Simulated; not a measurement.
# TlBi2 (P6/mmm): a Bloch–Grüneisen fit of the computed resistivity

Aim: condense the phonon-limited resistivity of TlBi2 (P6/mmm) into a transport Debye temperature and an amplitude, and test the fit on a temperature held back.

The resistivities were computed with an electronic-structure code (DFT PBEsol, scalar-relativistic, plane waves, PAW; PAW set soft_1) from the linearised Boltzmann equation with harmonic phonons, on q 3×3×4, k 9×9×12, scattering 12×12×16; the fit below is done by hand on them.

**1. The data**

It takes space group P6/mmm (No. 191, hexagonal). The conventional cell has a = 5.627 Å, b = 5.627 Å, c = 3.345 Å, α = 90.00°, β = 90.00°, γ = 120.00°. Tl on site a is surrounded by 2 Tl at 3.34 Å and 12 Bi at 3.65 Å. Bi on site d is surrounded by 5 Bi at 3.25 to 3.34 Å and 6 Tl at 3.65 Å.

This is the relaxed cell of the run, from steps not shown here.

The mean resistivity of the three axes from 50 to 800 K, with one row held back; the colder rows stay outside the fit and test it at the end:

```tsv
T (K)	ρ (μΩ cm)
50	3.349
80	5.956
100	7.634
150	11.73
200	15.76
273	21.57
300	23.70
400	?
500	39.34
600	47.09
800	62.57
```

No spin–orbit coupling, which matters for Bi and Tl.

**2. The fit**

Bloch and Grüneisen's form is ρ(T) = A (T/Θ)⁵ J₅(Θ/T), with J₅(z) the integral of x⁵/((eˣ − 1)(1 − e⁻ˣ)) from 0 to z. It goes as T⁵ far below Θ and as A T/(4Θ) far above. For a trial Θ the best A is the geometric mean of ρ/[(T/Θ)⁵ J₅] over the rows, and the scatter of that ratio measures the fit:

```tsv
Θ (K)	A (μΩ cm)	scatter (%)
52	16.14	3.1
68	21.27	1.9
78	24.55	1.1
86	27.21	0.6
94	29.92	1.0
108	34.77	2.6
128	41.98	5.4
```

The scatter is least at Θ = 86 K, with A = 27.21 μΩ cm (0.6 % r.m.s.).

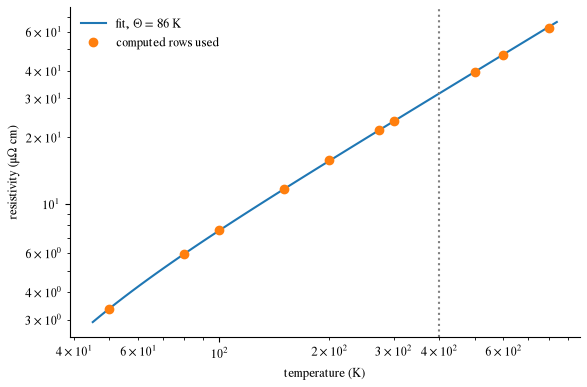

The fit through the rows used; the dotted line marks the temperature held back.

**3. The row held back**

At T = 400 K, Θ/T = 0.215, J₅ = 5.33e-4 and (T/Θ)⁵ = 2177, so the fit gives 31.56 μΩ cm. The computed value is 31.55 μΩ cm: the fit is off by +0.04 %. Outside its range, at 20 K, it gives 0.657 against 0.659 μΩ cm computed, 1.00 times that; at that temperature the run's own test moves by 16 % between meshes in the component that moves most. Among the rows used, the largest miss is +1.1 %, at 800 K.

**4. What the two numbers mean**

Θ = 86 K is 1.56 times ħω_log/k_B (55 K) and 0.70 of the highest phonon frequency (122 K). The high-temperature slope of the fit, A/(4Θ), is 0.0791 μΩ cm/K. The same slope from the run's transport coupling and plasma energy, 2π k_B λ_tr/(ħ ε₀ ω_p²) with λ_tr = 1.08, 1.08, 1.94 (xx, yy, zz) and ħω_p = 7.37, 7.37, 8.70 (xx, yy, zz) eV, is 0.0881 μΩ cm/K in the mean of the axes, +11.4 % from it. For comparison, the computed rows rise by 0.0774 μΩ cm/K between the two hottest.

**5. Outcome**

```yaml
theta: 86 K
a: 27.21 μΩ cm
scatter_of_the_fit: 0.6 %
held_back_row_at_400_k_fit_against_computed: 31.56 against 31.55 μΩ cm
```

In words: Two numbers, Θ = 86 K and A = 27.2 μΩ cm, hold the computed ρ(T) from 50 to 800 K within 0.60 % r.m.s. and predict the held-back row within 0.04 %. By the run's own test the resistivity at 300 K moves by 6 % between its two finest scattering meshes, in the component that moves most. The mean hides an anisotropy: at 300 K the components are 22.5, 22.5, 26.0 (xx, yy, zz) μΩ cm. Spin–orbit coupling is left out. The relaxed volume lies -4.3 % from the database entry, whose temperature is not recorded here; volume shifts the phonons and ρ. The fit describes the calculation: impurities, thermal expansion, changes of phase and anharmonicity are in neither.

Measured cost: 71 s on 1 × NVIDIA GB200 (shared by up to 2 runs) with 16 threads of Arm Neoverse V2, shared host (DFPT phonons and electron-phonon coupling, PBEsol, TlBi2, 3 atoms, k-mesh 9×9×12, cutoff 420 eV, q-mesh 3×3×4, dense mesh 12×12×16).

[Logs are printed without paths, hosts, clocks, repeated set-up lines and the standing remarks that a program may print on its own settings, such as how far it seeks lower states.]

[Hosts, paths, dates, database ids (printed as entryN), source tags and the programs' standing remarks are cut or masked in the printed files.]
